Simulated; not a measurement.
**Glassy nearly rigid 77ZrO2-23SiO2 (mol %) at 1800 K (90 atoms): from LDA to hybrid functionals**

Aim: see how levels and forces of glassy nearly rigid 77ZrO2-23SiO2 (mol %) at 1800 K (90 atoms) change from semilocal to hybrid functionals, and at what cost.

Calculated with an electronic-structure code; Kohn-Sham DFT, PBE, PAW (set soft_2), plane waves.

### 1. Starting point

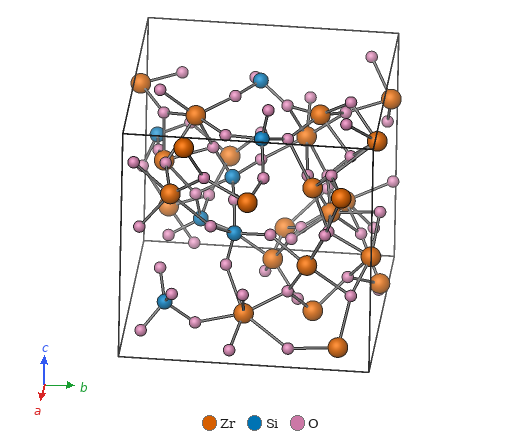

Start, viewed slightly off an axis; zirconium orange, silicon blue, oxygen pink. Some periodic images of atoms are drawn too.

The cell holds 90 atoms: 23 Zr, 7 Si and 60 O. Cell: a = 10.716 Å, b = 10.716 Å, c = 10.716 Å, α = 90.0°, β = 90.0°, γ = 90.0°. 90 atoms (23 Zr, 7 Si, 60 O) placed at random at 4.39 g/cm³, melted at 4000 K for 10 ps at fixed volume with the Morse and Coulomb pair potential with partial charges (Pedone, Malavasi, Menziani, Cormack and Segre, J. Phys. Chem. B 110, 11780 (2006)). Snapshot at the end of a hold of 10 ps at 1800 K and fixed volume.

Limits known from the start: The starting topology of bonds comes from the classical model, and needn't be the one that DFT or experiment would give. The Brillouin zone is sampled at Γ only, in a cell whose shortest periodic width is 11 Å.

### 2. Plane-wave single point

The first run fixes the reference, at a cutoff of 420 eV.

input.yaml reads:

```yaml
crystal:
  lattice:
    - [10.716, 0.0, 0.0]
    - [0.0, 10.716, 0.0]
    - [0.0, 0.0, 10.716]
  atoms:
    - { symbol: Zr, position: [0.1858, 0.81796, 0.3322] }
    - { symbol: Zr, position: [0.01229, 0.33872, 0.40934] }
    - { symbol: Zr, position: [0.25432, 0.6642, 0.64631] }
    - { symbol: Zr, position: [0.45949, 0.78465, 0.41998] }
    - { symbol: Zr, position: [0.12554, 0.10786, 0.22727] }
    - { symbol: Zr, position: [0.67132, 0.73114, 0.63706] }
    - { symbol: Zr, position: [0.45071, 0.73578, 0.85067] }
    - { symbol: Zr, position: [0.98048, 0.50038, 0.71602] }
    - { symbol: Zr, position: [0.96044, 0.87235, 0.75138] }
    - { symbol: Zr, position: [0.94662, 0.86967, 0.07435] }
    - { symbol: Zr, position: [0.66738, 0.98437, 0.86242] }
    - { symbol: Zr, position: [0.39845, 0.55251, 0.16414] }
    - { symbol: Zr, position: [0.45394, 0.98678, 0.11326] }
    - { symbol: Zr, position: [0.46058, 0.11748, 0.60805] }
    - { symbol: Zr, position: [0.84464, 0.17989, 0.66159] }
    - { symbol: Zr, position: [0.22602, 0.99638, 0.82261] }
    - { symbol: Zr, position: [0.86972, 0.73258, 0.3926] }
    - { symbol: Zr, position: [0.51466, 0.24516, 0.84664] }
    - { symbol: Zr, position: [0.08019, 0.56914, 0.13907] }
    - { symbol: Zr, position: [0.66261, 0.74061, 0.08243] }
    - { symbol: Zr, position: [0.99356, 0.24351, 0.95015] }
    - { symbol: Zr, position: [0.82023, 0.47927, 0.13452] }
    - { symbol: Zr, position: [0.71886, 0.9732, 0.37032] }
    - { symbol: Si, position: [0.43335, 0.38833, 0.53891] }
    - { symbol: Si, position: [0.2622, 0.47796, 0.88794] }
    - { symbol: Si, position: [0.13883, 0.05897, 0.55242] }
    - { symbol: Si, position: [0.69715, 0.52693, 0.85695] }
    - { symbol: Si, position: [0.70737, 0.42637, 0.43146] }
    - { symbol: Si, position: [0.36315, 0.25898, 0.30652] }
    - { symbol: Si, position: [0.84052, 0.16551, 0.17542] }
    - { symbol: O, position: [0.78242, 0.81491, 0.7563] }
    - { symbol: O, position: [0.03528, 0.17961, 0.56054] }
    - { symbol: O, position: [0.06252, 0.46494, 0.54869] }
    - { symbol: O, position: [0.8177, 0.28614, 0.0789] }
    - { symbol: O, position: [0.6483, 0.14086, 0.69626] }
    - { symbol: O, position: [0.91426, 0.31923, 0.77919] }
    - { symbol: O, position: [0.3551, 0.89837, 0.27926] }
    - { symbol: O, position: [0.56001, 0.86682, 0.97224] }
    - { symbol: O, position: [0.48198, 0.6927, 0.59284] }
    - { symbol: O, position: [0.96382, 0.48744, 0.29245] }
    - { symbol: O, position: [0.43958, 0.31014, 0.67] }
    - { symbol: O, position: [0.38314, 0.13347, 0.23382] }
    - { symbol: O, position: [0.68762, 0.79804, 0.45395] }
    - { symbol: O, position: [0.43452, 0.243, 0.45343] }
    - { symbol: O, position: [0.0501, 0.89852, 0.91328] }
    - { symbol: O, position: [0.95024, 0.67078, 0.05755] }
    - { symbol: O, position: [0.28593, 0.82122, 0.7808] }
    - { symbol: O, position: [0.86439, 0.90944, 0.2659] }
    - { symbol: O, position: [0.07969, 0.66058, 0.7298] }
    - { symbol: O, position: [0.54896, 0.8692, 0.72485] }
    - { symbol: O, position: [0.47726, 0.66188, 0.0347] }
    - { symbol: O, position: [0.13138, 0.44449, 0.83244] }
    - { symbol: O, position: [0.70876, 0.55167, 0.99217] }
    - { symbol: O, position: [0.91255, 0.07895, 0.07828] }
    - { symbol: O, position: [0.24364, 0.50844, 0.02617] }
    - { symbol: O, position: [0.86296, 0.03282, 0.80272] }
    - { symbol: O, position: [0.56929, 0.10552, 0.98003] }
    - { symbol: O, position: [0.60649, 0.87202, 0.21392] }
    - { symbol: O, position: [0.32932, 0.49139, 0.56994] }
    - { symbol: O, position: [0.76166, 0.5744, 0.46274] }
    - { symbol: O, position: [0.39691, 0.3903, 0.88266] }
    - { symbol: O, position: [0.81252, 0.54696, 0.74154] }
    - { symbol: O, position: [0.02976, 0.73108, 0.30156] }
    - { symbol: O, position: [0.14573, 0.21457, 0.08126] }
    - { symbol: O, position: [0.39208, 0.3928, 0.27197] }
    - { symbol: O, position: [0.11092, 0.92632, 0.17973] }
    - { symbol: O, position: [0.19084, 0.27368, 0.3229] }
    - { symbol: O, position: [0.23228, 0.64781, 0.22624] }
    - { symbol: O, position: [0.81809, 0.05658, 0.49263] }
    - { symbol: O, position: [0.49384, 0.63396, 0.30984] }
    - { symbol: O, position: [0.27346, 0.75266, 0.4856] }
    - { symbol: O, position: [0.13418, 0.00169, 0.40549] }
    - { symbol: O, position: [0.33842, 0.5935, 0.82317] }
    - { symbol: O, position: [0.82423, 0.34139, 0.51763] }
    - { symbol: O, position: [0.6968, 0.1313, 0.25067] }
    - { symbol: O, position: [0.78426, 0.87097, 0.99092] }
    - { symbol: O, position: [0.95451, 0.20346, 0.27164] }
    - { symbol: O, position: [0.75447, 0.64705, 0.21136] }
    - { symbol: O, position: [0.65802, 0.37787, 0.84186] }
    - { symbol: O, position: [0.72506, 0.39651, 0.29793] }
    - { symbol: O, position: [0.10015, 0.9717, 0.65501] }
    - { symbol: O, position: [0.90525, 0.80498, 0.55143] }
    - { symbol: O, position: [0.57183, 0.40988, 0.51002] }
    - { symbol: O, position: [0.53669, 0.9892, 0.47753] }
    - { symbol: O, position: [0.30184, 0.96828, 0.00542] }
    - { symbol: O, position: [0.98409, 0.43981, 0.05201] }
    - { symbol: O, position: [0.28109, 0.07755, 0.55894] }
    - { symbol: O, position: [0.59916, 0.6217, 0.81127] }
    - { symbol: O, position: [0.39924, 0.10625, 0.78965] }
    - { symbol: O, position: [0.12908, 0.1523, 0.83241] }
kpoints:
  mp_grid: { grid: [1, 1, 1] }
hamiltonian:
  xc: pbe
scf:
  occupations: { method: fermi_dirac, width: 0.155 }
output:
  forces: true
  stress: true
  populations: true
  dos:
    method: { smearing: { sigma: 0.08 } }
    de: 0.1
    projected: { site_lists: { O: [O], Si: [Si], Zr: [Zr] } }
  eigenvalues: true
  write_density: true
  write_potential: true
  volumetric_format: npy
```

Run with:

```sh
$ dft run input.yaml --threads 4 --pin off --max-ram 8192MiB --backend cpu --events-out ev --progress --plain --runs-dir out
```

Numbers of over 12 decimals in the logs are rounded to 6 here.

The program printed:

```text
band count auto-derived: 430 (N_el = 664.0; filled up to band 332; 422 by the electrons, moments and atoms)
Engine: dft, aarch64-unknown-linux-gnu
Pseudopotentials: kind: paw
Pseudopotential: Zr, paw, valence charge 12, recommended cutoff 420 eV (normal), Zr.paw
Pseudopotential: Si, paw, valence charge 4, recommended cutoff 420 eV (normal), Si.paw
Pseudopotential: O, paw, valence charge 6, recommended cutoff 420 eV (normal), O.paw
[... 5 lines on functional and potentials left out ...]
Crystal: 90 atoms, lattice volume = 1230.547 Å³
Basis set: ecut = 420 eV, 23871 PW (Γ), exchange–correlation on 144×144×144 points (8 copies of the dense FFT grid, shifted against one another)
Bands: 430, of which v1, the nominal top of the filled ones, is band 332 counted from 1 (331 counted from 0)
Symmetry: 1 space group operations
Space group: P1 (ITA 1), of the structure as read, at distance tolerance 1.1e-4 Å
k-points: 1
[... 7 lines on functional and potentials left out ...]
Initial density: superposition of atomic densities (neutral atoms: chi_scale 0, normalization atom), corrected by the library's trained network
Initial wavefunctions: pseudopotential atomic-orbital guess
Functional: x = pbe(κ = 0.804, μ = 0.219515), c = pbe(β = 0.066725)
SCF iter   1: F=—  HF=-134839.356415 eV  |F-HF|=—  |Δ(HF+E_count)|=         —  Δρ=4.39e-3  dr2=2.48e-1  ethr=1.77e-3  ⟨swp⟩=6.0  Hψ=1698  notcnv=0
preconditioner: auto → Resta (q_TF=auto, 2.462 Å⁻¹)  ε∞=3.8  [insulator: Δε(μ)=2.601 eV  Ē_g=15.672 eV  σ=0.155 eV  W_gap=1.00  n_scr=304 (ndim 8)  ℏωp=26.3 eV  f_vac=0.089  D(μ)=0.02/eV (n_scr^D=0)  ε∞_Penn≈3.8]
SCF iter   2: F=—  HF=-134839.326663 eV  |F-HF|=—  |Δ(HF+E_count)|=   2.98e-2  Δρ=2.42e-3  dr2=4.62e-2  ethr=3.74e-5  ⟨swp⟩=2.0  Hψ=681  notcnv=0
SCF iter   3: F=—  HF=-134839.326499 eV  |F-HF|=—  |Δ(HF+E_count)|=   1.65e-4  Δρ=1.11e-3  dr2=1.45e-2  ethr=6.95e-6  ⟨swp⟩=2.0  Hψ=611  notcnv=0
SCF iter   4: F=—  HF=-134839.328571 eV  |F-HF|=—  |Δ(HF+E_count)|=   2.07e-3  Δρ=3.63e-4  dr2=1.70e-3  ethr=2.19e-6  ⟨swp⟩=2.0  Hψ=602  notcnv=0
SCF iter   5: F=—  HF=-134839.328902 eV  |F-HF|=—  |Δ(HF+E_count)|=   3.31e-4  Δρ=1.96e-4  dr2=4.70e-4  ethr=2.55e-7  ⟨swp⟩=2.0  Hψ=604  notcnv=0
SCF iter   6: F=—  HF=-134839.329008 eV  |F-HF|=—  |Δ(HF+E_count)|=   1.06e-4  Δρ=6.61e-5  dr2=5.95e-5  ethr=7.08e-8  ⟨swp⟩=2.0  Hψ=611  notcnv=0
SCF iter   7: F=—  HF=-134839.332207 eV  |F-HF|=—  |Δ(HF+E_count)|=   3.20e-3  Δρ=3.80e-5  dr2=1.82e-5  ethr=8.96e-9  ⟨swp⟩=2.0  Hψ=697  notcnv=0
SCF iter   8: F=—  HF=-134839.332215 eV  |F-HF|=—  |Δ(HF+E_count)|=   7.44e-6  Δρ=1.53e-5  dr2=3.28e-6  ethr=2.74e-9  ⟨swp⟩=2.0  Hψ=650  notcnv=0
SCF iter   9: F=—  HF=-134839.332218 eV  |F-HF|=—  |Δ(HF+E_count)|=   2.95e-6  Δρ=8.05e-6  dr2=9.05e-7  ethr=4.94e-10  ⟨swp⟩=2.0  Hψ=611  notcnv=0
SCF iter  10: F=—  HF=-134839.332218 eV  |F-HF|=—  |Δ(HF+E_count)|=   4.47e-7  Δρ=3.26e-6  dr2=1.55e-7  ethr=1.36e-10  ⟨swp⟩=2.0  Hψ=653  notcnv=0
SCF iter  11: F=-134839.332218 eV  HF=-134839.332218 eV  |F-HF|=1.33e-8  |Δ(HF+E_count)|=   1.30e-7  Δρ=1.40e-6  dr2=2.97e-8  ethr=1.51e-11  ⟨swp⟩=15.0  Hψ=2603  notcnv=0
SCF 1 converged in 11 iterations: F = -134839.332218 eV  dr2 = 2.97e-8
  greatest PAW one-centre occupation: 0.995 electrons in one spin orbital (limit 2), on the Zr atom at site 22 (counted from 0), in its partial waves of l = 0
SCF converged after 11 iterations
Free energy (F): -134839.332218 eV
Harris-Foulkes:  -134839.332218 eV  (|F-HF|=1.33e-8)
Internal energy: -134839.328508 eV  (E = F + TS)
E sigma→0 (E₀):  -134839.330363 eV
Entropy (-TS):   -0.003710 eV (-0.041 meV/atom)
Fermi energy:    8.799972 eV
--- Per-component energies (eV) ---
  E_band       = -4111.796820
  E_kinetic    = 18513.114519
  E_local      = -45957.810284  (includes V_loc(G=0)·N_el)
  E_nonlocal   = 4795.767899
  E_hartree    = 16457.799365
  E_xc         = -8561.839655
  E_vxc        = -10403.854916  (∫ρ·V_xc dr)
  E_paw        = -80992.978798  (= ΣΔE_a)
  E_vpaw       = -3974.757069  (= ΣTr[D̂ρ^β])
  E_aug_tail   = 0.148769  (compensation charges beyond the density's cutoff)
  E_ewald      = -39093.530321
  E_smearing   = -0.003710  (= −TS)
  E_closure    = -0.000000  (closes the sum)
  Σ components = -134839.332218   (vs F -134839.332218, Δ=0.00e0)
--- Forces (eV/Å), atoms counted from 1 ---
  atom   1  Zr    -0.39734318     2.13974844    -2.18914282
  atom   2  Zr    -0.00087152     1.28050153     2.02697314
  atom   3  Zr     0.26223882    -1.95712833     0.75709237
  atom   4  Zr     2.85826080     0.77320234    -0.79857345
  atom   5  Zr    -0.11963134     0.35526366    -1.15721235
  atom   6  Zr    -0.02150949    -0.49666720    -1.44485144
  atom   7  Zr     0.99139562     2.61551992     0.17459082
  atom   8  Zr     3.48034814    -2.15943759    -1.77955069
  atom   9  Zr    -1.35273194    -1.09157934    -1.80899095
  atom  10  Zr     1.79391652     0.43945335     2.40952089
  atom  11  Zr     0.25456753    -1.95521479    -1.39511439
  atom  12  Zr    -1.27356727     1.44076874     2.51710237
  atom  13  Zr    -0.58971793    -0.28692198     0.79112488
  atom  14  Zr     0.27589406    -1.65296167    -2.92871132
[...]
atom  89  O     -0.54335587    -1.51613605    -0.13260616
  atom  90  O     -1.54823645     0.10006132     1.22151546
  max |Σ_I F_I| component: 4.65e-5 eV/Å
--- Stress (GPa, compression-positive) ---
       -1.942098       2.085532       3.383478
        2.085532      -1.617944      -0.599368
        3.383478      -0.599368      -1.875153
  P = ⅓ Tr σ = -1.8117 GPa (-18.117 kbar)
--- Band table (eV) ---
  k-point 0: bands = ["-41.7409", "-41.6818", "-41.6617", "-41.5358", [... 414 levels ...], "13.6879", "13.7509", "13.8138", "13.8453", "13.9216", "13.9320", "13.9901", "13.9943", "14.0434", "14.1082", "14.2285", "14.2512"]
--- Löwdin populations: 90 sites ---
  site symbol       q [e]
     0     Zr     10.5775
     1     Zr     10.4182
     2     Zr     10.4517
[...]
89      O      6.6316
  spilling = 0.006088 (of n_electrons = 664.000000)
```

Elapsed: 26 s, on 4 threads of Arm Neoverse V2, shared host; peak memory 1.7 GiB.

Numbers from this run:

```
free energy                                      : -134839.3322 eV
free energy per atom                             : -1498.2148 eV/atom
SCF cycles                                       : 11
pressure                                         : -1.812 GPa
r.m.s. force component                           : 1.891 eV/Å
longest force                                    : 10.06 eV/Å
Fermi energy                                     : 8.8 eV
gap (highest filled to lowest empty level) : 2.667 eV
spilling of the projection                       : 0.006088
```

The r.m.s. force component of 1.9 eV/Å and the pressure of -1.8 GPa set the scale for the differences below.

(Continued in part 2 of 4.)

[Logs are printed without paths, hosts, clocks, repeated set-up lines and the standing remarks that a program may print on its own settings, such as how far it seeks lower states.]

[Hosts, paths, dates, database ids (printed as entryN), source tags and the programs' standing remarks are cut or masked in the printed files.]
